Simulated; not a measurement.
# C3H7Sb: a spread of methods and bases, part 2 of 2

Gaussian basis; the settings change from run to run. The steps go on from the part before.

**9. B2GP-PLYP/def2-TZVPP**

Input file in.yaml:

```yaml
crystal:
  periodic: [false, false, false]
  atoms:
    - {symbol: C, position_ang: [-0.686310, 1.210841, -0.498281]}
    - {symbol: C, position_ang: [-0.373399, -0.129502, 0.101928]}
    - {symbol: C, position_ang: [0.896972, -0.334829, 0.792602]}
    - {symbol: Sb, position_ang: [0.915348, -1.482366, -1.089401]}
    - {symbol: H, position_ang: [-1.489655, 1.146852, -1.233595]}
    - {symbol: H, position_ang: [-0.995486, 1.916016, 0.282989]}
    - {symbol: H, position_ang: [0.187886, 1.640981, -0.995029]}
    - {symbol: H, position_ang: [-1.224105, -0.674098, 0.498762]}
    - {symbol: H, position_ang: [1.614054, 0.479379, 0.787179]}
    - {symbol: H, position_ang: [0.930451, -0.961805, 1.674551]}
    - {symbol: H, position_ang: [0.289642, -2.868372, -0.301004]}
basis:
  gaussian: {orbitals: def2-TZVPP}
hamiltonian: {xc: {name: B2GP-PLYP}}
output: {forces: true}
```

Command:

```
> dft run in.yaml --threads 4 --pin off --events-out ev --progress --plain --max-ram 10444MiB
```

Log:

```text
Functional definition: B2GP-PLYP
  name "B2GP-PLYP"
  cite "Karton, Tarnopolsky, Lamère, Schatz & Martin, J. Phys. Chem. A 112, 12868 (2008) doi:10.1021/jp801805p"
  cite "Becke, Phys. Rev. A 38, 3098 (1988) doi:10.1103/PhysRevA.38.3098"
  cite "Lee, Yang & Parr, Phys. Rev. B 37, 785 (1988) doi:10.1103/PhysRevB.37.785"
  parameter a = 0.65
  parameter c = 0.36
  exchange = (1 - a)*b88_x + a*exact_x
  correlation = (1 - c)*lyp_c + c*(mp2_os + mp2_ss)
1560 factors; integrals over basis functions are off by at most 9.1e-4 eV
mean field evaluation 1: about -9735.0913 eV, gradient 5.3e1 eV
mean field evaluation 2: about -9735.2479 eV, gradient 5.3e1 eV
mean field evaluation 4: about -9742.3670 eV, gradient 6.7e0 eV
mean field evaluation 8: about -9742.4752 eV, gradient 4.6e-1 eV
mean field evaluation 16: about -9742.4761 eV, gradient 3.9e-4 eV
mean field -9742.47611120 eV, -358.0293933989 hartree, gradient 9.3e-6 eV, S^2 0.000000; 0 other end points of the search recorded, 0 dependent functions left out
7 core orbitals not correlated: weight in the atoms' cores, before any rotation towards them, 1.000 or more for the frozen orbitals, at most 0.000 for the correlated occupied ones
reference -9742.47624188 eV, -358.0293982016 hartree; 17, 17 occupied and 217, 217 virtual orbitals, 1560 factors
second order -27.51349787 eV of doubles, -0.00000000 eV of singles
the calculation of the forces begins
Total energy: -9752.38110112 eV, -358.3933950647 hartree
Atom 0 at    -0.686310     1.210841    -0.498281 Å, force    -0.057429     0.270537    -0.084355 eV/Å
Atom 1 at    -0.373399    -0.129502     0.101928 Å, force    -0.161290    -0.157907     0.109549 eV/Å
Atom 2 at     0.896972    -0.334829     0.792602 Å, force     0.133335     0.075696     0.218944 eV/Å
Atom 3 at     0.915348    -1.482366    -1.089401 Å, force    -0.022092    -0.206413    -0.024349 eV/Å
Atom 4 at    -1.489655     1.146852    -1.233595 Å, force     0.112545     0.005028     0.098971 eV/Å
Atom 5 at    -0.995486     1.916016     0.282989 Å, force     0.045438    -0.107261    -0.114154 eV/Å
Atom 6 at     0.187886     1.640981    -0.995029 Å, force    -0.116348    -0.065526     0.065919 eV/Å
Atom 7 at    -1.224105    -0.674098     0.498762 Å, force     0.132701     0.082571    -0.052239 eV/Å
Atom 8 at     1.614054     0.479379     0.787179 Å, force    -0.111932    -0.119344    -0.010789 eV/Å
Atom 9 at     0.930451    -0.961805     1.674551 Å, force    -0.013439     0.088399    -0.134883 eV/Å
Atom 10 at     0.289642    -2.868372    -0.301004 Å, force     0.058511     0.134220    -0.072615 eV/Å
Dipole moment:    -0.088241     0.190173     0.116666 e Å
```

It took 9 s on 4 threads, shared host; peak memory 0.86 GiB.

Largest force 0.289 eV/Å, dipole 1.15 D.

**10. r2SCAN50/x2c-TZVPPall**

This run has relativity set to scalar.

Edit in.yaml of step 9 so:

```diff
@@ -15,4 +15,3 @@
 basis:
-  gaussian: {orbitals: def2-TZVPP}
-hamiltonian: {xc: {name: B2GP-PLYP}}
-output: {forces: true}
+  gaussian: {orbitals: x2c-TZVPPall}
+hamiltonian: {xc: {name: r2SCAN50}, pseudopotentials: {relativity: scalar}}
```

Same command.

Log:

```text
Functional definition: r2SCAN50
  name "r2SCAN50"
  cite "Bursch, Neugebauer, Ehlert & Grimme, J. Chem. Phys. 156, 134105 (2022) doi:10.1063/5.0086040"
  cite "Furness, Kaplan, Ning, Perdew & Sun, J. Phys. Chem. Lett. 11, 8208 (2020) doi:10.1021/acs.jpclett.0c02405"
  cite "Furness, Kaplan, Ning, Perdew & Sun, J. Phys. Chem. Lett. 11, 9248 (2020) doi:10.1021/acs.jpclett.0c03077"
  parent r2scan
  parameter a = 0.5
  parameter k0 = 0.174
  parameter k1 = 0.065
  parameter a1 = 4.9479
  exchange = (1 - a)*r2scan_x(k0 = k0, k1 = k1, a1 = a1) + a*exact_x
  correlation = r2scan_c
1736 factors; their error is unknown
mean field evaluation 1: about -179568.3793 eV, gradient 5.9e1 eV
mean field evaluation 2: about -179560.9234 eV, gradient 7.9e1 eV
mean field evaluation 4: about -179577.2206 eV, gradient 3.4e0 eV
mean field evaluation 8: about -179577.2460 eV, gradient 5.0e-2 eV
mean field evaluation 16: about -179578.1220 eV, gradient 3.9e-4 eV
mean field -179578.12197510 eV, -6599.3742601621 hartree, gradient 7.3e-5 eV, S^2 0.000000; 0 other end points of the search recorded, 0 dependent functions left out
reference -179578.12198177 eV, -6599.3742604071 hartree; 38, 38 occupied and 213, 213 virtual orbitals, 1736 factors
Total energy: -179578.12198177 eV, -6599.3742604071 hartree
Relativity: scalar
```

Wall time 3.1 s (4 threads, shared host); peak memory 0.65 GiB.

**11. The runs in one table**

| level | charge | multiplicity | geometry | functions | energy (eV) | time |
| --- | --- | --- | --- | --- | --- | --- |
| HF/def2-TZVPD | 1 | 2 | shaken | 230 | -9705.324 | 11 s |
| B2PLYP/ANO-RCC-VTZP | 1 | 2 | relaxed | 256 | -179551.053 | 46 s |
| PBE0/def2-SVPD | 0 | 1 | relaxed, point charge | 148 | -9758.932 | 6 s |
| r2SCAN50/def2-mTZVP | 0 | 1 | relaxed | 114 | -9761.146 | 4.9 s |
| BLYP/def2-SVPD | -1 | 2 | relaxed | 148 | -9755.647 | 6.5 s |
| LC-wPBE/def2-TZVPP | 0 | 1 | relaxed | 241 | -9762.031 | 2 s |
| PBEsol/def2-mTZVP | 0 | 3 | relaxed | 114 | -9733.589 | 4.1 s |
| B2GP-PLYP/def2-TZVPP | 0 | 1 | relaxed | 241 | -9752.381 | 9 s |
| r2SCAN50/x2c-TZVPPall | 0 | 1 | relaxed | 251 | -179578.122 | 3.1 s |

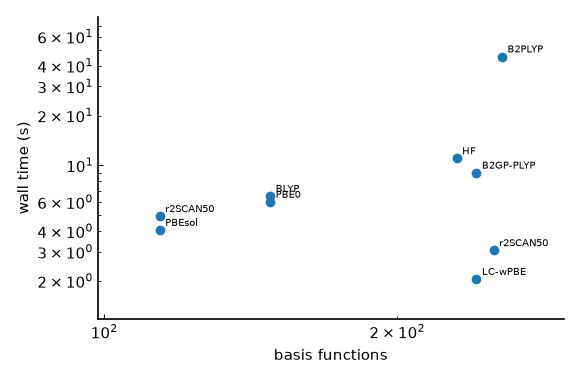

Wall time against the number of basis functions (shared host).

**12. Outcome**

This closing draws on all 2 parts.

| quantity | value |
| --- | --- |
| runs | 9 |
| quickest | LC-wPBE/def2-TZVPP, 2 s |
| slowest | B2PLYP/ANO-RCC-VTZP, 46 s |
| spread of total energies, same state and geometry | 169825.7 eV |
| dipole, same state and geometry | 1.09 to 1.29 D |

**Reading.** Run time spans a factor of 22, from LC-wPBE/def2-TZVPP to B2PLYP/ANO-RCC-VTZP. The jobs differ in tasks and options as well as level. The totals spread over 169826 eV; they can't be compared across methods or bases. Some of these runs are scalar-relativistic and others not, which shifts the totals of all-electron atoms past neon by eV; core potentials, where a basis has them, take the core out of the total altogether. At the PBE0-D4/def2-TZVP geometry and in the same state, runs without warnings or point charges leave forces up to 0.77 eV/Å (LC-wPBE/def2-TZVPP). At that geometry and state the dipole changes by 19 % between the lowest and highest value.
